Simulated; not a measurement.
**Single-point calculation, with input and output: Rh**

System: Rh (P6₃/mmc, 4 atoms in the cell).
Method: DFT, LDA, plane waves, PAW, no spin polarisation.

The structure derives from a Materials Project entry. Figures and captions count atoms from 1; the log counts them from 0 in places.

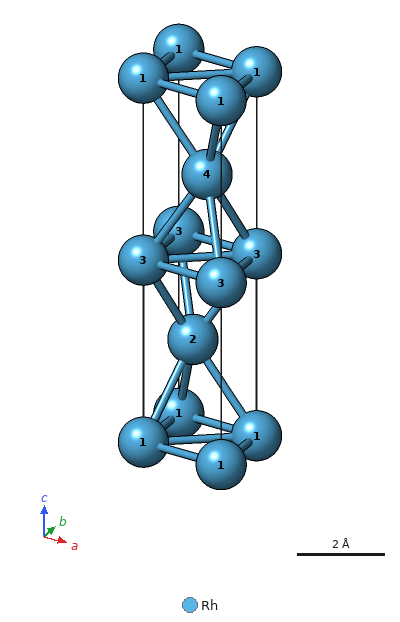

The input geometry (ball-and-stick view of the cell of the calculation, seen slightly off an axis; atoms are numbered from 1 in the order of the input).

**Results in brief**

| quantity | value |
| --- | --- |
| outcome | converged |
| space group (tolerance 0.01 Å) | P6₃/mmc (194) |
| electrons treated | 68 |
| free energy | −25114.7139 eV |
| Fermi energy | 23.088 eV |
| gap on the k-point mesh | none (metallic) |
| pressure | 0.00 GPa |
| largest force (length of the vector) | under 0.001 eV/Å |
| hardware | 1 thread of Intel Xeon @ 2.50GHz (Skylake/Cascade Lake), 64 GiB of memory available, shared host |
| wall time | 18 s |
| peak memory | 0.51 GiB |

**Notes**

Settings chosen away from the usual ones: scf.lower_state_search set to light; scf.initial_density.chi_scale set to 0.0. Results for this metal are sensitive to the k-point mesh.

**Input file**
```yaml
crystal:
  lattice:
    - [2.6603394118, 0.0, 0.0]
    - [-1.3301697059, 2.3039215133, 0.0]
    - [0.0, 0.0, 8.671206624]
  atoms:
    - { symbol: Rh, position: [0.0, 0.0, 0.0] }
    - { symbol: Rh, position: [0.3333333333, 0.6666666667, 0.25] }
    - { symbol: Rh, position: [0.0, 0.0, 0.5] }
    - { symbol: Rh, position: [0.6666666667, 0.3333333333, 0.75] }
basis:
  ecutwfc: 420
kpoints:
  mp_grid: { grid: [18, 18, 6] }
hamiltonian:
  xc: lda
scf:
  occupations: { method: fermi_dirac, width: 0.15 }
  lower_state_search: light
  initial_density: { chi_scale: 0.0 }
output:
  forces: true
  eigenvalues: true
  stress: true
```

Run as:
```bash
dft run input.yaml --threads 1 --pin off --max-ram 3072MiB --backend cpu --events-out ev --progress --plain --runs-dir out
```

**Log**
```
band count auto-derived: 42 (N_el = 68.0; filled up to band 34; 41 by the electrons, moments and atoms)
Engine: dft, x86_64-unknown-linux-gnu
Pseudopotentials: kind: paw
Pseudopotential: Rh, paw, valence charge 17, recommended cutoff 420 eV (normal), Rh.paw
Functional definition: SPW92
  exchange = slater_x
  correlation = pw_c
Crystal: 4 atoms, lattice volume = 53.148 Å³
Basis set: ecut = 420 eV, 1067 PW (Γ)
Bands: 42, of which v1, the nominal top of the filled ones, is band 34 counted from 1 (33 counted from 0)
Symmetry: 24 space group operations
Space group: P63/mmc (ITA 194), of the structure as read, at distance tolerance 3.8e-5 Å
k-points: 148 of 1944
Non-local potential: Rh, projectors of the file, l = 0: 3, l = 1: 2, l = 2: 2, l = 3: 1
PAW form: soft (Blöchl's): semilocal exchange-correlation on the pseudo side does not see the compensation charge
PAW frozen core: Rh, regenerated for the run's functional, and the local potential with it (the file was generated under x = pbe(κ = 0.804, μ = 0.2195149727645171), c = pbe(β = 0.06672455060314922))
PAW one-centre angular grid: Rh, 590 points (default); XC on 64 Gauss nodes
Initial density: superposition of atomic densities (chi_scale 0, normalization cell)
Initial wavefunctions: pseudopotential atomic-orbital guess
Functional: x = slater, c = lda
SCF iter   1: F=—  HF=-25117.207299 eV  |F-HF|=—  |Δ(HF+E_count)|=         —  Δρ=1.27e-1  dr2=7.85e0  ethr=3.10e-3  ⟨swp⟩=5.7  Hψ=21115  notcnv=0  defer=8
preconditioner: auto → Kerker (q_TF=auto, 2.843 Å⁻¹)  [metal: Δε(μ)=0.009 eV  Ē_g=7.881 eV  σ=0.150 eV  W_gap=0.02  n_scr=24 (ndim 8)  ℏωp=30.6 eV  f_vac=0.000  D(μ)=4.72/eV (n_scr^D=64)]
SCF iter   2: F=—  HF=-25115.227264 eV  |F-HF|=—  |Δ(HF+E_count)|=    1.98e0  Δρ=5.88e-2  dr2=1.67e0  ethr=3.10e-3  ⟨swp⟩=2.0  Hψ=11005  notcnv=0  defer=29
SCF iter   3: F=—  HF=-25114.710673 eV  |F-HF|=—  |Δ(HF+E_count)|=   5.17e-1  Δρ=1.12e-2  dr2=2.51e-2  ethr=2.45e-3  ⟨swp⟩=2.0  Hψ=9887  notcnv=0  defer=29
SCF iter   4: F=—  HF=-25114.714039 eV  |F-HF|=—  |Δ(HF+E_count)|=   3.37e-3  Δρ=1.32e-3  dr2=8.20e-4  ethr=3.69e-5  ⟨swp⟩=2.1  Hψ=11572  notcnv=0  defer=29
SCF iter   5: F=—  HF=-25114.713898 eV  |F-HF|=—  |Δ(HF+E_count)|=   1.41e-4  Δρ=2.70e-4  dr2=2.15e-5  ethr=1.21e-6  ⟨swp⟩=2.4  Hψ=10465  notcnv=0  defer=29
SCF iter   6: F=—  HF=-25114.713894 eV  |F-HF|=—  |Δ(HF+E_count)|=   3.36e-6  Δρ=5.10e-5  dr2=1.07e-6  ethr=3.17e-8  ⟨swp⟩=1.0  Hψ=6181  notcnv=0  defer=29
SCF iter   7: F=—  HF=-25114.713894 eV  |F-HF|=—  |Δ(HF+E_count)|=   8.73e-8  Δρ=1.65e-5  dr2=1.08e-7  ethr=1.47e-10  ⟨swp⟩=6.2  Hψ=26116  notcnv=0
SCF iter   8: F=-25114.713894 eV  HF=-25114.713894 eV  |F-HF|=1.78e-9  |Δ(HF+E_count)|=   2.69e-8  Δρ=3.10e-6  dr2=3.17e-9  ethr=1.47e-10  ⟨swp⟩=4.0  Hψ=19342  notcnv=0
SCF 1 converged in 8 iterations: F = -25114.713894 eV  dr2 = 3.17e-9
  greatest PAW one-centre occupation: 1.000 electrons in one spin orbital (limit 2), on the Rh atom at site 2 (counted from 0), in its partial waves of l = 0
```

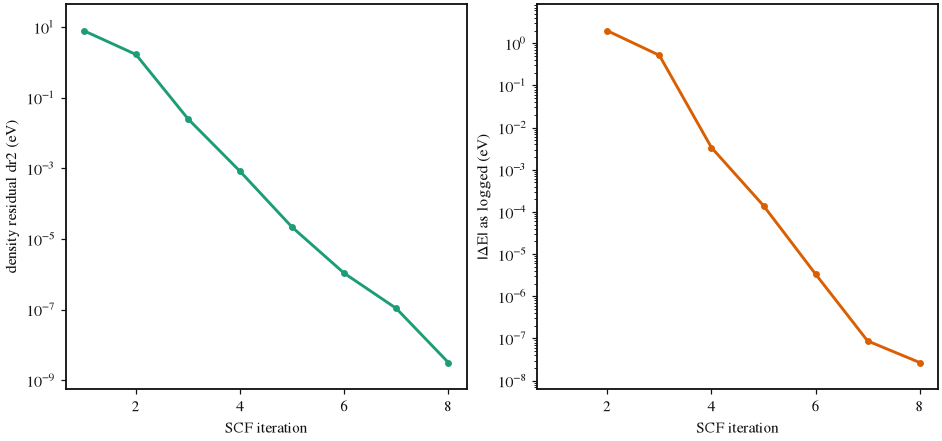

Convergence of the self-consistent field: density residual dr2 and size of the energy change against the SCF iteration. The residual falls at every step.

```
SCF converged after 8 iterations
Free energy (F): -25114.713894 eV
Harris-Foulkes:  -25114.713894 eV  (|F-HF|=1.78e-9)
Internal energy: -25114.306692 eV  (E = F + TS)
E sigma→0 (E₀):  -25114.510293 eV
Entropy (-TS):   -0.407202 eV (-101.800 meV/atom)
Fermi energy:    23.088200 eV
--- Per-component energies (eV) ---
  E_band       = -300.267361
  E_kinetic    = 2298.755200
  E_local      = -6106.321229  (includes V_loc(G=0)·N_el)
  E_nonlocal   = 1441.305075
  E_hartree    = 2138.864727
  E_xc         = -884.607789
  E_vxc        = -1115.451618  (∫ρ·V_xc dr)
  E_paw        = -13855.509968  (= ΣΔE_a)
  E_vpaw       = -1096.291240  (= ΣTr[D̂ρ^β])
  E_aug_tail   = 0.002908  (compensation charges beyond the density's cutoff)
  E_ewald      = -10149.285544
  E_core_change = 2.489929  (= ΣΔE_core)
  E_smearing   = -0.407202  (= −TS)
  E_closure    = 0.000000  (closes the sum)
  Σ components = -25114.713894   (vs F -25114.713894, Δ=0.00e0)
--- Forces (eV/Å), atoms counted from 1 ---
  atom   1  Rh     0.00000000    -0.00000000    -0.00000000
  atom   2  Rh     0.00000000    -0.00000000     0.00000000
  atom   3  Rh     0.00000000    -0.00000000     0.00000000
  atom   4  Rh     0.00000000     0.00000000     0.00000000
  max |Σ_I F_I| component: 9.25e-18 eV/Å
--- Stress (GPa, compression-positive) ---
        0.003828       0.000000       0.000000
        0.000000       0.003828       0.000000
        0.000000       0.000000      -0.002089
  P = ⅓ Tr σ = 0.0019 GPa (0.019 kbar)
--- Band table (eV; the first three rows and the last of 148) ---
  k-point 0: bands = ["-55.7534", "-55.6892", "-55.6850", "-55.6201", "-24.0727", "-23.6659", "-23.6575", "-23.3512", "-23.3512", "-23.2991", "-23.2991", "-23.2875", "-23.2875", "-23.2351", "-23.2349", "-23.2349", "14.7574", "16.5894", "16.6039", "16.6039", "19.6808", "19.7121", "19.7285", "19.7285", "19.7695", "19.7695", "19.8077", "20.1847", "20.1847", "20.2936", "20.2936", "21.5606", "21.5606", "22.1925", "22.1925", "22.7314", "22.7314", "23.5625", "23.5625", "23.7284", "31.9698", "37.4814"]
  k-point 1: bands = ["-55.7512", "-55.7044", "-55.6697", "-55.6224", "-24.0590", "-23.7696", "-23.5528", "-23.3492", "-23.3492", "-23.3094", "-23.3094", "-23.2772", "-23.2772", "-23.2499", "-23.2369", "-23.2369", "14.8306", "16.2461", "16.6232", "16.7745", "19.4823", "19.7495", "19.7495", "19.7760", "19.7941", "19.7941", "20.1484", "20.1484", "20.2007", "20.2532", "20.2532", "21.6107", "21.6107", "22.1493", "22.1493", "22.8020", "22.8020", "23.4512", "23.5144", "23.5144", "32.3223", "37.0613"]
  k-point 2: bands = ["-55.7446", "-55.7204", "-55.6536", "-55.6291", "-24.0185", "-23.8691", "-23.4504", "-23.3435", "-23.3435", "-23.3227", "-23.3227", "-23.2932", "-23.2638", "-23.2638", "-23.2427", "-23.2427", "15.0449", "15.8062", "16.6760", "16.7990", "19.4788", "19.6894", "19.8077", "19.8077", "19.8565", "19.8565", "20.0686", "20.0686", "20.1535", "20.1535", "20.9587", "21.7370", "21.7370", "22.0401", "22.0401", "22.7487", "22.9749", "22.9749", "23.3797", "23.3797", "33.2488", "35.8755"]
  k-point 147: bands = ["-55.5909", "-55.5909", "-55.5868", "-55.5868", "-23.8746", "-23.8746", "-23.8443", "-23.8443", "-23.7303", "-23.7303", "-23.7045", "-23.7045", "-23.4607", "-23.4607", "-23.4428", "-23.4428", "17.5844", "17.5844", "18.2188", "18.2188", "18.5817", "18.5817", "18.7802", "18.7802", "19.7208", "19.7208", "19.7478", "19.7478", "21.2091", "21.2091", "21.9528", "21.9528", "23.2316", "23.2316", "23.5032", "23.5032", "30.1306", "30.1306", "30.2851", "30.2851", "31.0339", "31.0339"]
```
